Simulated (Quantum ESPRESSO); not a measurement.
# BaO (Fm-3m): phonons against volume, part 5 of 8

Wanted: mode Grüneisen parameters of BaO and a free-energy fit over volumes.

Quantum ESPRESSO 7.5; DFT PBE, scalar-relativistic, plane waves, GBRV ultrasoft pseudopotentials.

So far. Step 4 (Self-consistent run): On a basis chosen for the relaxed cell the pressure is -0.01 GPa, small enough for phonons. Step 5 (Zone-centre response): The Born charges sum to zero within 0.0014 e; the rest is removed before use. Acoustic frequencies in this log differ from zero by the error of the sum rule, which ph.x does not impose.

The database entry behind the starting cell differs from later determinations by our own check (about 0.7 % short), so it need not match the best structure at ambient conditions.

### Step 6. A displaced supercell

System of this step: BaO. The structure is orthorhombic, space group Imm2 (No. 44). The conventional cell has a = 7.911 Å, b = 11.188 Å, c = 7.911 Å, α = 90.00°, β = 90.00°, γ = 90.00°. Nearest to Ba lie 6 O at 2.78 to 2.81 Å. Nearest to Ba lie 6 O at 2.80 Å. Ba has 6 O at 2.80 Å nearest. O has 6 Ba at 2.80 Å nearest. Farther neighbours and most contacts between anions are not listed.

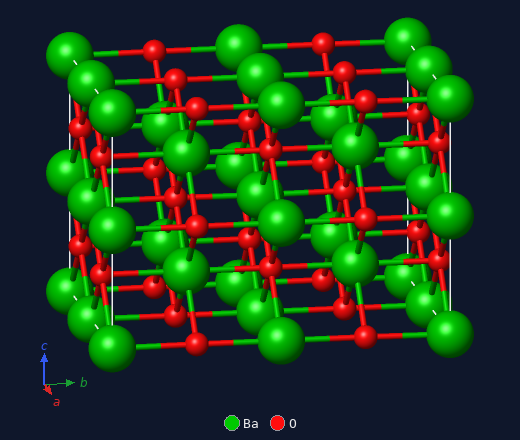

The cell of this step (barium green, oxygen red). Some periodic images of atoms are drawn too.

File disp-00001.in:

```
&control
   calculation = 'scf'
   prefix = 'x'
   outdir = './tmp'
   pseudo_dir = './pseudo'
   tprnfor = .true.
   disk_io = 'none'
/
&system
   ibrav = 0
   nat = 16
   ntyp = 2
   ecutwfc = 45.0
   ecutrho = 270.0
   occupations = 'fixed'
   nbnd = 66
/
&electrons
   conv_thr = 1.0d-11
   mixing_beta = 0.7
   electron_maxstep = 100
/
ATOMIC_SPECIES
 Ba    137.3270  Ba.upf
 O      15.9990  O.upf
CELL_PARAMETERS angstrom
     0.000000000    5.594133830    5.594133830
     5.594133830    0.000000000    5.594133830
     5.594133830    5.594133830    0.000000000
ATOMIC_POSITIONS crystal
 Ba     0.002528030   0.000000000   0.000000000
 Ba     0.500000000   0.000000000   0.000000000
 Ba     0.000000000   0.500000000   0.000000000
 Ba     0.500000000   0.500000000   0.000000000
 Ba     0.000000000   0.000000000   0.500000000
 Ba     0.500000000   0.000000000   0.500000000
 Ba     0.000000000   0.500000000   0.500000000
 Ba     0.500000000   0.500000000   0.500000000
 O      0.250000000   0.250000000   0.250000000
 O      0.750000000   0.250000000   0.250000000
 O      0.250000000   0.750000000   0.250000000
 O      0.750000000   0.750000000   0.250000000
 O      0.250000000   0.250000000   0.750000000
 O      0.750000000   0.250000000   0.750000000
 O      0.250000000   0.750000000   0.750000000
 O      0.750000000   0.750000000   0.750000000
K_POINTS automatic
 3 3 3 0 0 0
```

On the command line:

```bash
OMP_NUM_THREADS=1 mpirun -n 4 pw.x -nk 4 -in disp-00001.in > disp-00001.out
```

The program printed:

```text
[banner, memory and clock lines left out]
Program PWSCF v.7.5

     Message from routine setup:
     using ibrav=0 with symmetry is DISCOURAGED, use correct ibrav instead

     G-vector sticks info

     bravais-lattice index     =            0
     lattice parameter (alat)  =      14.9502  a.u.
     unit-cell volume          =    2362.7902 (a.u.)^3
     number of atoms/cell      =           16
     number of atomic types    =            2
     number of electrons       =       128.00
     number of Kohn-Sham states=           66
     kinetic-energy cutoff     =      45.0000  Ry
     charge density cutoff     =     270.0000  Ry
     scf convergence threshold =      1.0E-11
     mixing beta               =       0.7000
     number of iterations used =            8  plain     mixing
     Exchange-correlation= SLA  PW   PBE  PBE
                           (   1   4   3   4   0   0   0)

     celldm(1)=  14.950190  celldm(2)=   0.000000  celldm(3)=   0.000000
     celldm(4)=   0.000000  celldm(5)=   0.000000  celldm(6)=   0.000000

     crystal axes: (cart. coord. in units of alat)
               a(1) = (   0.000000   0.707107   0.707107 )
               a(2) = (   0.707107   0.000000   0.707107 )
               a(3) = (   0.707107   0.707107   0.000000 )

     reciprocal axes: (cart. coord. in units 2 pi/alat)
               b(1) = ( -0.707107  0.707107  0.707107 )
               b(2) = (  0.707107 -0.707107  0.707107 )
               b(3) = (  0.707107  0.707107 -0.707107 )

     PseudoPot. # 1 for Ba read from file:
     ./pseudo/Ba.upf
     Pseudo is Ultrasoft + core correction, Zval = 10.0
     Using radial grid of  907 points,  7 beta functions with:
                l(1) =   0
                l(2) =   0
                l(3) =   1
                l(4) =   1
                l(5) =   2
                l(6) =   2
                l(7) =   3
     Q(r) pseudized with  6 coefficients,  rinner =    1.700   1.700   1.700
                                                       1.700   1.700   1.700
                                                       1.700

     PseudoPot. # 2 for O  read from file:
     ./pseudo/O.upf
     Pseudo is Ultrasoft + core correction, Zval =  6.0
     Using radial grid of  737 points,  5 beta functions with:
                l(1) =   0
                l(2) =   0
                l(3) =   1
                l(4) =   1
                l(5) =   2
     Q(r) pseudized with  8 coefficients,  rinner =    0.900   0.900   0.900
                                                       0.900   0.900

     atomic species   valence    mass     pseudopotential
     Ba               10.00   137.32700     Ba( 1.00)
     O                 6.00    15.99900     O ( 1.00)

      4 Sym. Ops. (no inversion) found

   Cartesian axes

     site n.     atom                  positions (alat units)
         1        Ba     tau(   1) = (   0.0000000   0.0017876   0.0017876  )
         2        Ba     tau(   2) = (   0.0000000   0.3535534   0.3535534  )
         3        Ba     tau(   3) = (   0.3535534   0.0000000   0.3535534  )
         4        Ba     tau(   4) = (   0.3535534   0.3535534   0.7071068  )
         5        Ba     tau(   5) = (   0.3535534   0.3535534   0.0000000  )
         6        Ba     tau(   6) = (   0.3535534   0.7071068   0.3535534  )
         7        Ba     tau(   7) = (   0.7071068   0.3535534   0.3535534  )
         8        Ba     tau(   8) = (   0.7071068   0.7071068   0.7071068  )
         9        O      tau(   9) = (   0.3535534   0.3535534   0.3535534  )
        10        O      tau(  10) = (   0.3535534   0.7071068   0.7071068  )
        11        O      tau(  11) = (   0.7071068   0.3535534   0.7071068  )
        12        O      tau(  12) = (   0.7071068   0.7071068   1.0606602  )
        13        O      tau(  13) = (   0.7071068   0.7071068   0.3535534  )
        14        O      tau(  14) = (   0.7071068   1.0606602   0.7071068  )
        15        O      tau(  15) = (   1.0606602   0.7071068   0.7071068  )
        16        O      tau(  16) = (   1.0606602   1.0606602   1.0606602  )

     number of k points=     8
                       cart. coord. in units 2pi/alat
        k(    1) = (   0.0000000   0.0000000   0.0000000), wk =   0.0740741
        k(    2) = (   0.2357023   0.2357023  -0.2357023), wk =   0.2962963
        k(    3) = (   0.4714045   0.0000000  -0.0000000), wk =   0.1481481
        k(    4) = (  -0.0000000  -0.4714045   0.4714045), wk =   0.1481481
        k(    5) = (   0.2357023   0.2357023   0.2357023), wk =   0.2962963
        k(    6) = (   0.0000000   0.4714045  -0.0000000), wk =   0.2962963
        k(    7) = (  -0.4714045   0.0000000  -0.4714045), wk =   0.5925926
        k(    8) = (   0.0000000   0.4714045   0.4714045), wk =   0.1481481

     Dense  grid:   176847 G-vectors     FFT dimensions: (  80,  80,  80)

     Smooth grid:    96353 G-vectors     FFT dimensions: (  64,  64,  64)

     Check: negative core charge=   -0.000002

     Initial potential from superposition of free atoms

     starting charge     127.8800, renormalised to     128.0000

     negative rho (up, down):  7.493E-01 0.000E+00
     Starting wfcs are  136 randomized atomic wfcs

     per-process dynamical memory:   180.3 Mb

     Self-consistent Calculation

     iteration #  1     ecut=    45.00 Ry     beta= 0.70
     Davidson diagonalization with overlap
     ethr =  1.00E-02,  avg # of iterations =  1.9

     negative rho (up, down):  7.163E-01 0.000E+00

     total energy              =    -819.15459930 Ry
     estimated scf accuracy    <       5.99289581 Ry

     iteration #  2     ecut=    45.00 Ry     beta= 0.70
     Davidson diagonalization with overlap
     ethr =  4.68E-03,  avg # of iterations =  6.6

     negative rho (up, down):  6.875E-01 0.000E+00

     total energy              =    -817.25696409 Ry
     estimated scf accuracy    <      30.33654926 Ry

     iteration #  3     ecut=    45.00 Ry     beta= 0.70
     Davidson diagonalization with overlap
     ethr =  4.68E-03,  avg # of iterations =  4.1

     negative rho (up, down):  6.868E-01 0.000E+00

     total energy              =    -822.40547301 Ry
     estimated scf accuracy    <       0.25125594 Ry

     iteration #  4     ecut=    45.00 Ry     beta= 0.70
     Davidson diagonalization with overlap
     ethr =  1.96E-04,  avg # of iterations =  2.2

     negative rho (up, down):  6.877E-01 0.000E+00

     total energy              =    -822.37399328 Ry
     estimated scf accuracy    <       0.10303336 Ry

     iteration #  5     ecut=    45.00 Ry     beta= 0.70
     Davidson diagonalization with overlap
[...]
negative rho (up, down):  6.895E-01 0.000E+00

     total energy              =    -822.40359612 Ry
     estimated scf accuracy    <       0.00149047 Ry

     iteration #  8     ecut=    45.00 Ry     beta= 0.70
     Davidson diagonalization with overlap
     ethr =  1.16E-06,  avg # of iterations =  3.8

     negative rho (up, down):  6.892E-01 0.000E+00

     total energy              =    -822.40388277 Ry
     estimated scf accuracy    <       0.00007246 Ry

     iteration #  9     ecut=    45.00 Ry     beta= 0.70
     Davidson diagonalization with overlap
     ethr =  5.66E-08,  avg # of iterations =  3.9

     negative rho (up, down):  6.892E-01 0.000E+00

     total energy              =    -822.40389846 Ry
     estimated scf accuracy    <       0.00003242 Ry

     iteration # 10     ecut=    45.00 Ry     beta= 0.70
     Davidson diagonalization with overlap
     ethr =  2.53E-08,  avg # of iterations =  2.0

     negative rho (up, down):  6.892E-01 0.000E+00

     total energy              =    -822.40389984 Ry
     estimated scf accuracy    <       0.00000794 Ry

     iteration # 11     ecut=    45.00 Ry     beta= 0.70
     Davidson diagonalization with overlap
     ethr =  6.20E-09,  avg # of iterations =  3.2

     negative rho (up, down):  6.893E-01 0.000E+00

     total energy              =    -822.40390033 Ry
     estimated scf accuracy    <       0.00000133 Ry

     iteration # 12     ecut=    45.00 Ry     beta= 0.70
     Davidson diagonalization with overlap
     ethr =  1.04E-09,  avg # of iterations =  3.6

     negative rho (up, down):  6.893E-01 0.000E+00

     total energy              =    -822.40390083 Ry
     estimated scf accuracy    <       0.00000052 Ry

     iteration # 13     ecut=    45.00 Ry     beta= 0.70
     Davidson diagonalization with overlap
     ethr =  4.07E-10,  avg # of iterations =  1.9

     negative rho (up, down):  6.893E-01 0.000E+00

     total energy              =    -822.40390074 Ry
     estimated scf accuracy    <       0.00000022 Ry

     iteration # 14     ecut=    45.00 Ry     beta= 0.70
     Davidson diagonalization with overlap
     ethr =  1.75E-10,  avg # of iterations =  3.5

     negative rho (up, down):  6.893E-01 0.000E+00

     total energy              =    -822.40390081 Ry
     estimated scf accuracy    <       0.00000005 Ry

     iteration # 15     ecut=    45.00 Ry     beta= 0.70
     Davidson diagonalization with overlap
     ethr =  3.88E-11,  avg # of iterations =  2.0

     negative rho (up, down):  6.893E-01 0.000E+00

     total energy              =    -822.40390081 Ry
     estimated scf accuracy    <          4.6E-09 Ry

     iteration # 16     ecut=    45.00 Ry     beta= 0.70
     Davidson diagonalization with overlap
     ethr =  3.62E-12,  avg # of iterations =  4.0

     negative rho (up, down):  6.893E-01 0.000E+00

     total energy              =    -822.40390081 Ry
     estimated scf accuracy    <          3.1E-10 Ry

     iteration # 17     ecut=    45.00 Ry     beta= 0.70
     Davidson diagonalization with overlap
     ethr =  2.43E-13,  avg # of iterations =  2.0

     negative rho (up, down):  6.893E-01 0.000E+00

     total energy              =    -822.40390081 Ry
     estimated scf accuracy    <          1.2E-10 Ry

     iteration # 18     ecut=    45.00 Ry     beta= 0.70
     Davidson diagonalization with overlap
     ethr =  1.00E-13,  avg # of iterations =  3.0

     negative rho (up, down):  6.893E-01 0.000E+00

     End of self-consistent calculation

          k = 0.0000 0.0000 0.0000 ( 12039 PWs)   bands (ev):

   -17.5431 -17.3167 -17.3166 -17.3166 -17.3165 -17.2559 -17.2559 -17.2558
    -7.2619  -7.2617  -7.2612  -7.2610  -6.7530  -6.7527  -6.7526  -6.6054
    -3.4745  -3.4744  -3.4743  -2.6492  -2.6491  -2.6491  -2.6491  -2.6490
    -2.6490  -2.3304  -2.3304  -2.3303  -2.3302  -2.2284  -2.2283  -2.2283
    -2.2283  -2.2283  -2.2282  -2.2281  -2.2281  -2.1158  -2.1157  -2.1157
     6.4176   6.4177   6.4177   6.4178   6.9400   6.9402   6.9402   6.9402
     6.9404   6.9404   6.9405   6.9405   7.9452   7.9452   7.9453   8.1245
     8.1245   8.1246   8.1246   8.1246   8.1246   8.2809   8.2809   8.2810
    10.4167  10.4168

          k = 0.2357 0.2357-0.2357 ( 12020 PWs)   bands (ev):

   -17.4884 -17.3752 -17.3022 -17.3017 -17.3011 -17.2718 -17.2713 -17.2707
    -7.1453  -7.1445  -7.1438  -7.0973  -6.8915  -6.8908  -6.8900  -6.7684
    -3.1940  -3.1917  -3.1895  -2.5958  -2.5935  -2.5915  -2.5697  -2.5691
    -2.5679  -2.5505  -2.5502  -2.5502  -2.3922  -2.3912  -2.3900  -2.3406
    -2.3404  -2.3403  -2.2821  -2.2010  -2.2009  -2.1752  -2.1447  -2.1447
     6.7200   6.8824   6.8834   6.8847   7.1588   7.1590   7.2359   7.2363
     7.2365   7.2499   7.2516   7.2528   7.4487   7.6558   7.6559   7.7079
     7.7093   7.7106   7.8278   7.8279   7.8280   7.9329   7.9341   7.9352
    11.1454  11.1517

          k = 0.4714 0.0000-0.0000 ( 12050 PWs)   bands (ev):

[...]
10.8435  11.6097

          k =-0.0000-0.4714 0.4714 ( 12054 PWs)   bands (ev):

[...]
11.8818  11.8829

          k = 0.2357 0.2357 0.2357 ( 12020 PWs)   bands (ev):

[...]
11.1486  11.1496

          k = 0.0000 0.4714-0.0000 ( 12050 PWs)   bands (ev):

[...]
10.8434  11.6098

          k =-0.4714 0.0000-0.4714 ( 12054 PWs)   bands (ev):

[...]
11.8765  11.8884

          k = 0.0000 0.4714 0.4714 ( 12054 PWs)   bands (ev):

   -17.4147 -17.3786 -17.3786 -17.3053 -17.3053 -17.2684 -17.2679 -17.2673
    -7.0346  -7.0250  -7.0233  -7.0061  -6.9952  -6.9665  -6.9644  -6.9356
    -3.1097  -2.8921  -2.8917  -2.8880  -2.8879  -2.7287  -2.7286  -2.7014
    -2.7014  -2.4661  -2.4193  -2.4121  -2.3792  -2.3792  -2.3510  -2.3509
    -2.3340  -2.3340  -2.2537  -2.2536  -2.2064  -2.2063  -2.1917  -2.1334
     6.9373   6.9462   6.9465   6.9657   6.9661   7.1046   7.1274   7.1278
     7.2035   7.3474   7.3477   7.3492   7.5619   7.5622   7.6774   7.6780
     7.7600   7.7602   7.7873   7.7876   7.8835   7.9652   7.9654   8.0655
    11.8824  11.8829

     highest occupied, lowest unoccupied level (ev):     8.2810   10.4167

!    total energy              =    -822.40390081 Ry
     estimated scf accuracy    <          8.8E-13 Ry

     The total energy is the sum of the following terms:
     one-electron contribution =     -89.84263999 Ry
     hartree contribution      =     119.44034825 Ry
     xc contribution           =    -281.17344508 Ry
     ewald contribution        =    -570.82816400 Ry

     convergence has been achieved in  18 iterations

     negative rho (up, down):  6.893E-01 0.000E+00

     Forces acting on atoms (cartesian axes, Ry/au):

     atom    1 type  1   force =     0.00000000   -0.00252324   -0.00252324
     atom    2 type  1   force =    -0.00000000    0.00156021    0.00156021
     atom    3 type  1   force =     0.00098732   -0.00016341    0.00057268
     atom    4 type  1   force =    -0.00098732    0.00057268   -0.00016341
     atom    5 type  1   force =     0.00098732    0.00057268   -0.00016341
     atom    6 type  1   force =    -0.00098732   -0.00016341    0.00057268
     atom    7 type  1   force =    -0.00000000   -0.00041459   -0.00041459
     atom    8 type  1   force =    -0.00000000    0.00034615    0.00034615
     atom    9 type  2   force =    -0.00000410   -0.00008933   -0.00008933
     atom   10 type  2   force =     0.00000287    0.00013185    0.00013185
     atom   11 type  2   force =    -0.00000000   -0.00004081    0.00013186
     atom   12 type  2   force =    -0.00000000    0.00013146   -0.00009464
     atom   13 type  2   force =     0.00000000    0.00013186   -0.00004081
     atom   14 type  2   force =     0.00000000   -0.00009464    0.00013146
     atom   15 type  2   force =    -0.00000287    0.00013185    0.00013185
     atom   16 type  2   force =     0.00000410   -0.00008933   -0.00008933

     Total force =     0.004868     Total SCF correction =     0.000000
     Message from routine punch:
     Nothing written, as per user request (disk_io='none')
```

Run time: 1.7 min. Hardware: 4 MPI ranks of Arm Neoverse V1, shared host; 6.8 min of CPU time.

Force by atom:

```csv
atom,x (eV/Å),y (eV/Å),z (eV/Å),size
Ba1,0.0000,-0.0649,-0.0649,0.0918
Ba2,0.0000,0.0401,0.0401,0.0567
Ba3,0.0254,-0.0042,0.0147,0.0296
Ba4,-0.0254,0.0147,-0.0042,0.0296
Ba5,0.0254,0.0147,-0.0042,0.0296
Ba6,-0.0254,-0.0042,0.0147,0.0296
Ba7,0.0000,-0.0107,-0.0107,0.0151
Ba8,0.0000,0.0089,0.0089,0.0126
O9,-0.0001,-0.0023,-0.0023,0.0033
O10,0.0001,0.0034,0.0034,0.0048
O11,0.0000,-0.0010,0.0034,0.0035
O12,0.0000,0.0034,-0.0024,0.0042
O13,0.0000,0.0034,-0.0010,0.0035
O14,0.0000,-0.0024,0.0034,0.0042
O15,-0.0001,0.0034,0.0034,0.0048
O16,0.0001,-0.0023,-0.0023,0.0033
```

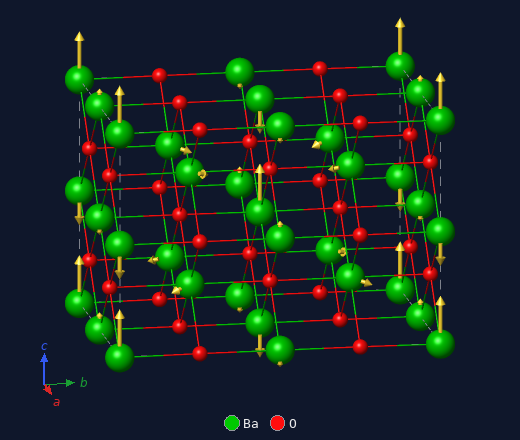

Force as arrows, the longest 0.0918 eV/Å. Some periodic images of atoms are drawn too.

At this level the gap is 2.14 eV on the k-mesh of the self-consistent run, which can miss the band edges.

### Step 7. A displaced supercell

One atom (for the harmonic constants) or a pair of atoms (for the cubic ones) is moved by a few hundredths of an ångström; the forces on all atoms give a column of force constants. The threshold is tight because the forces are small.

disp-00002.in, as its differences from disp-00001.in of step 6:

```diff
@@ -30,3 +30,3 @@
 ATOMIC_POSITIONS crystal
- Ba     0.002528030   0.000000000   0.000000000
+ Ba     0.000000000   0.000000000   0.000000000
  Ba     0.500000000   0.000000000   0.000000000
@@ -38,3 +38,3 @@
  Ba     0.500000000   0.500000000   0.500000000
- O      0.250000000   0.250000000   0.250000000
+ O      0.252528030   0.250000000   0.250000000
  O      0.750000000   0.250000000   0.250000000
```

On the command line:

```bash
OMP_NUM_THREADS=1 mpirun -n 4 pw.x -nk 4 -in disp-00002.in > disp-00002.out
```

The program printed:

```text
[banner, memory and clock lines left out]
Program PWSCF v.7.5

     Message from routine setup:
     using ibrav=0 with symmetry is DISCOURAGED, use correct ibrav instead

     G-vector sticks info

     bravais-lattice index     =            0
     lattice parameter (alat)  =      14.9502  a.u.
     unit-cell volume          =    2362.7902 (a.u.)^3
     number of atoms/cell      =           16
     number of atomic types    =            2
     number of electrons       =       128.00
[...]
atom    1 type  1   force =     0.00000206   -0.00008931   -0.00008931
     atom    2 type  1   force =    -0.00000216    0.00013183    0.00013183
     atom    3 type  1   force =     0.00000000   -0.00008943    0.00013103
[...]
atom   15 type  2   force =     0.00000000   -0.00040308   -0.00040308
     atom   16 type  2   force =     0.00000000    0.00090841    0.00090841

     Total force =     0.002873     Total SCF correction =     0.000002
     Message from routine punch:
     Nothing written, as per user request (disk_io='none')
[key lines of the parts left out:]
!    total energy              =    -822.40392935 Ry
convergence has been achieved in  18 iterations
```

It took 1.7 min on 4 MPI ranks.

(Part 5 of 8 ends here.)

[Logs are printed without paths, hosts, clocks, repeated set-up lines and the standing remarks that a program may print on its own settings, such as how far it seeks lower states.]

[Hosts, paths, dates, database ids (printed as entryN), source tags and the programs' standing remarks are cut or masked in the printed files.]

[A step with changed settings may run another functional than the one named; its input shows which.]

[Of the runs on displaced cells, only some may be shown.]
